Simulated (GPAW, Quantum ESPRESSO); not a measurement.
# Core-hole calculation of the Zn K edge in ZnO (zincite, P6_3mc), part 3 of 3

Aim: the Zn K edge of ZnO (zincite, P6_3mc) by two routes, a Lanczos recursion (XSpectra) and a sum over empty bands (GPAW), to see which features are robust.

Quantum ESPRESSO 7.5 and GPAW 26.7.0; core-hole supercells, plane-wave PAW PBE.

So far. Step 13 (Spectrum with FCH, Zn atom 1 (GPAW)): The hole costs E(hole) − E(ground) = 9685.35 eV, and the lowest empty level of the hole cell on the spectrum's mesh lies at 4.63 eV, which puts the zero at 9689.98 eV. One term is added: -30.96 eV, since the hole is spin-paired here and a spin-polarised one costs that much less in the free atom (computed apart). The photon energy is then 9659.02 eV. The tabulated edge of the element is 9659 eV.

### Step 15. The two programs side by side

The line shapes differ (Lorentzian half width 0.83 eV up to 4 eV, rising linearly to 1.75 eV at 25 eV (not a setting of the program: the run's 0.4 eV curve was folded afterwards with a further Lorentzian), against Gaussian full width 1.67 eV up to 4 eV, rising linearly to 3.5 eV at 25 eV), so both get a further Gaussian of 1.5 eV full width before they are compared; the Lorentzian tails remain.

```csv
E (eV),XSpectra,GPAW
-2.00,0.07,0.00
-1.25,0.08,0.00
-0.50,0.09,0.00
0.25,0.12,0.00
1.00,0.15,0.02
1.75,0.21,0.05
2.50,0.30,0.15
3.25,0.46,0.34
4.00,0.67,0.63
4.75,0.88,0.92
5.50,1.04,1.12
6.25,1.16,1.24
7.00,1.25,1.32
7.75,1.32,1.39
8.50,1.43,1.52
9.25,1.57,1.74
10.00,1.69,1.95
10.75,1.71,2.01
11.50,1.63,1.88
12.25,1.47,1.63
13.00,1.29,1.34
13.75,1.15,1.12
14.50,1.03,0.94
15.25,0.93,0.79
16.00,0.85,0.68
16.75,0.82,0.64
17.50,0.84,0.67
18.25,0.88,0.76
19.00,0.95,0.88
19.75,1.03,1.01
20.50,1.08,1.10
21.25,1.11,1.14
22.00,1.09,1.12
22.75,1.05,1.07
23.50,1.01,1.00
24.25,0.98,0.94
25.00,0.94,0.88
25.75,0.90,0.83
26.50,0.87,0.78
27.25,0.85,0.76
28.00,0.85,0.77
28.75,0.86,0.77
29.50,0.85,0.78
30.25,0.84,0.76
31.00,0.81,0.73
31.75,0.78,0.69
```

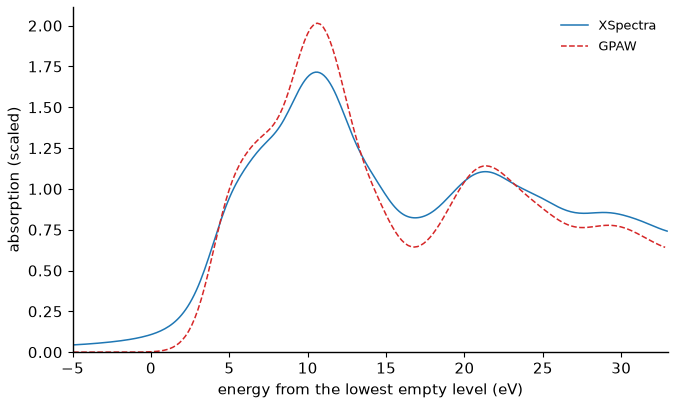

XSpectra and GPAW after a common extra broadening.

```csv
,XSpectra,GPAW
k mesh of the spectrum,3×3×3,3×3×3
cutoff (eV),844,500
"highest intensity below 24 eV after the common broadening, eV (height)",10.5 (1.72),10.6 (2.02)
"core time, hole field and spectrum",2 h,–
```

### Step 16. With and without the hole

XSpectra's curves. Both curves are counted from their own zero, so only the shift of weight within the empty states shows.

```csv
E (eV),no hole,FCH
-2.0,0.06,0.07
-1.0,0.07,0.08
0.0,0.08,0.10
1.0,0.11,0.14
2.0,0.14,0.22
3.0,0.21,0.37
4.0,0.32,0.67
5.0,0.46,0.97
6.0,0.54,1.13
7.0,0.69,1.27
8.0,0.84,1.33
9.0,1.00,1.52
10.0,1.31,1.73
11.0,1.61,1.73
12.0,1.93,1.56
13.0,2.08,1.27
14.0,1.85,1.11
15.0,1.60,0.95
16.0,1.32,0.83
17.0,1.16,0.81
18.0,1.11,0.85
19.0,1.12,0.95
20.0,1.24,1.06
21.0,1.37,1.12
22.0,1.43,1.10
23.0,1.39,1.03
24.0,1.37,0.99
25.0,1.43,0.94
26.0,1.41,0.88
27.0,1.36,0.85
28.0,1.32,0.85
29.0,1.29,0.86
30.0,1.25,0.85
31.0,1.25,0.82
32.0,1.22,0.77
```

With each curve scaled to its own mean, the area from −2 to 6 eV with the hole is 3.2 against 1.7, and the centre of weight from −1 to 20 eV moves by -1.5 eV: the hole pulls the absorber's empty states down.

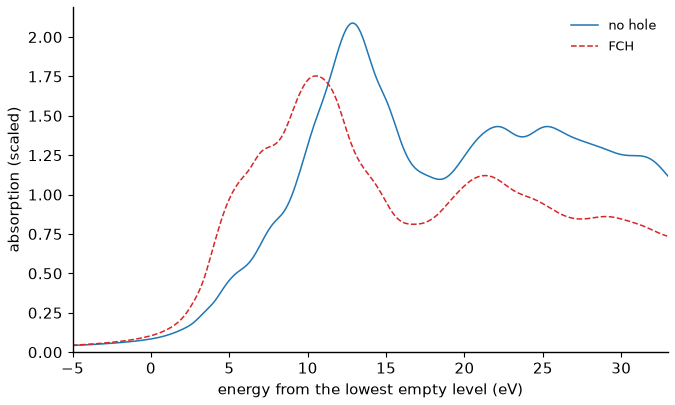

The Zn K edge with and without the core hole, each from its own zero; the highest intensity below 24 eV lies at 10.5 eV with the hole.

### Step 17. Against the measurement

Features are paired by their description (first, strongest, rising edge, steepest rise) or, failing that, by nearness after a common offset; their character isn't checked. The paper's energy calibration isn't stated.

GPAW PBE (Gaussian full width 1.67 eV up to 4 eV, rising linearly to 3.5 eV at 25 eV):

| measured feature | measured (eV) | computed feature | computed (eV) | difference (eV) |
| --- | --- | --- | --- | --- |
| Zn K-edge, absorption maximum (white line) of the equilibrium XANES spectrum | 9669 | strongest maximum | 9669.6 | +0.6 |

### Step 18. Runs not followed above

These runs aren't followed: redraws of a spectrum that repeat one shown, runs with a planted fault or a state judged unsound, or a program's part that gave no sound spectrum.

| program | step | status | elapsed |
| --- | --- | --- | --- |
| Quantum ESPRESSO | no core hole, redrawn | converged | 3.8 s |
| Quantum ESPRESSO | spectrum with FCH, redrawn | converged | 2.6 s |

### Step 19. Results

```
absorber and edge                                     : Zn K, atom 1 of the ground-state input (counted from 1)
surroundings                                          : 4 O at 1.97 Å (tetrahedral, site symmetry 3m)
highest intensity below 24 eV (XSpectra, narrow line) : 10.5 eV above the zero, height 1.75
```

**Reading.** GPAW PBE lies 0.6 eV above the measured energy. Energy scales of different experiments differ by up to about 1 eV. The two programs agree on the overall shape: 13 % r.m.s. remains over the first 14 eV after a relative shift of 0.0 eV. What differs may come from the PAW partial waves, meshes, cutoffs and line shapes. In XSpectra the Zn K edge of atom 1, with 4 O at 1.97 Å (tetrahedral, site symmetry 3m), has its highest intensity of the first 24 eV at 10.5 eV above the zero, 1.8 times the mean level of the first 20 eV (Lorentzian half width 0.83 eV up to 4 eV, rising linearly to 1.75 eV at 25 eV (not a setting of the program: the run's 0.4 eV curve was folded afterwards with a further Lorentzian)). In XSpectra: With each curve scaled to its own mean, the area from −2 to 6 eV with the hole is 3.2 against 1.7, and the centre of weight from −1 to 20 eV moves by -1.5 eV: the hole pulls the absorber's empty states down. In GPAW: With each curve scaled to its own mean, the area from −2 to 6 eV with the hole is 2.5 against 1.0, and the centre of weight from −1 to 20 eV moves by -1.8 eV: the hole pulls the absorber's empty states down. The quadrupole part peaks at 20.9 eV with 0.2 % of the dipole spectrum's mean level. In GPAW the neutral-cell energy lies +1.2 eV from the charged-cell zero, a gap made of the charged-cell error and of where the added electron settles. In XSpectra, at the Zn K edge of atom 1 polarisation matters most near 11.2 eV, where the curves differ by 0.9 on this scale. Lifetime broadening is put in by hand, and intensities beyond about 20 eV depend on it and on the partial waves. The structure is a published determination, not relaxed.

Measured cost of this study's runs, whether or not they are used above (PBE, ZnO), on shared hosts:

| program | run | atoms | k-mesh | cutoff | spectrum's k-mesh | empty bands | core hole | hardware | wall time |
| --- | --- | --- | --- | --- | --- | --- | --- | --- | --- |
| Quantum ESPRESSO's pw.x | SCF | 4 | 9×9×5 | 62 Ry | – | – | – | 4 MPI ranks of Arm Neoverse V1 | 23 s |
| Quantum ESPRESSO's xspectra.x | absorption spectrum | 4 | 6×6×4 | 62 Ry | – | – | – | 4 MPI ranks of Arm Neoverse V1 | 39 s |
| Quantum ESPRESSO's xspectra.x | a stored spectrum broadened anew | 4 | 6×6×4 | 62 Ry | – | – | – | 1 thread of Arm Neoverse V1 | 3.8 s |
| Quantum ESPRESSO's pw.x | SCF | 32 | 3×3×3 | 62 Ry | – | – | FCH | 4 MPI ranks of Arm Neoverse V1 | 16 min |
| Quantum ESPRESSO's xspectra.x | absorption spectrum | 32 | 3×3×3 | 62 Ry | – | – | FCH | 4 MPI ranks of Arm Neoverse V1 | 14 min |
| Quantum ESPRESSO's xspectra.x | a stored spectrum broadened anew | 32 | 3×3×3 | 62 Ry | – | – | FCH | 1 thread of Arm Neoverse V1 | 2.6 s |

Each time is that of one step. Some steps read the files of earlier runs, which need not all be listed here.

[Logs are printed without paths, hosts, clocks, repeated set-up lines and the standing remarks that a program may print on its own settings, such as how far it seeks lower states.]

[Hosts, paths, dates, database ids (printed as entryN), source tags and the programs' standing remarks are cut or masked in the printed files.]

[Lists of maxima count a maximum above −3 eV only where it reaches 4 % of the highest in the window and stands out from its surroundings by 2 % of it (1.5 % where it reaches 55 %); shoulders and weaker maxima are passed over, and of the rest the first, up to two pre-edge ones and the few strongest are named.]
